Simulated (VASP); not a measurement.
## Electronic structure of Si in real space

```yaml
crystal:
  lattice:
    - [3.25685, -0.00311, -2.36231]
    - [-0.00764, 3.37442, -0.00564]
    - [0.09856, -0.00453, 2.48496]
  atoms:
    - { symbol: Si, position: [0.00000, 0.00000, 0.00000] }
    - { symbol: Si, position: [0.50000, 0.50000, 0.00000] }
```

Space group P-1; a structure from a database of computed crystals, not necessarily the ambient phase; changed on purpose from its base cell (strain = 0.01; cell sheared at random, sigma 0.06, atoms nudged by 0.01 A); computed pressure about 5 GPa in this cell.

Method: Kohn-Sham DFT of a periodic cell, PBE, VASP PAW PBE potentials, recommended in VASP 6.6.1.

In a PAW calculation such maps are meaningful between the atoms, not at the nuclei.

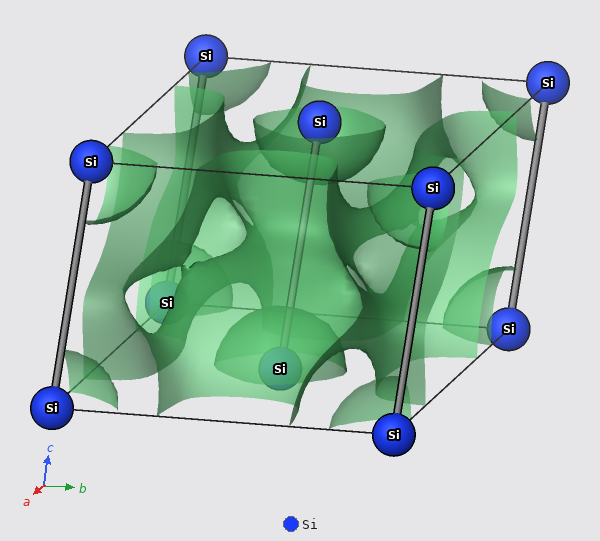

Figure 1. Isosurface of the ELF at 0.55 (green), seen slightly off an axis. Core shells and regions of very low density are left out. Sticks mark near contacts.

Question: What do the ELF domains correspond to?

Answer: The ELF exceeds this value in one network that runs through the whole crystal, counted in one cell of 2 atoms. Regions shared between cells count once. There are no localised bonds or lone pairs at this value. Along the contacts the grid gives the following. Si–Si (2.49 Å): the ELF peaks at about 0.70 between the atoms.

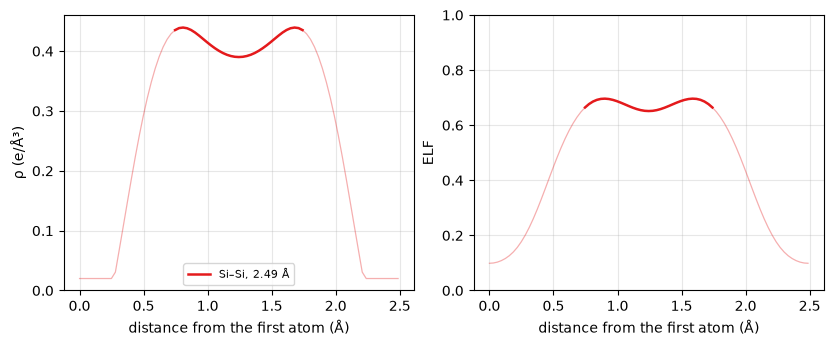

Figure 2. Valence charge density (pseudo) and electron localisation function along straight lines between neighbouring atoms. Thin, pale parts lie inside the atomic spheres.

Question: What can be read from the curves?

Answer: Si–Si (2.49 Å): ρ at the midpoint is about 0.39 e/Å³; the ELF peaks at about 0.70 between the atoms.

The PBE single point behind this took 19 s (wall time) on one MPI rank of Intel Xeon 6975P-C (Granite Rapids). Command: `mpirun -np 1 vasp_std > vasp.out`. The host was shared with other jobs.
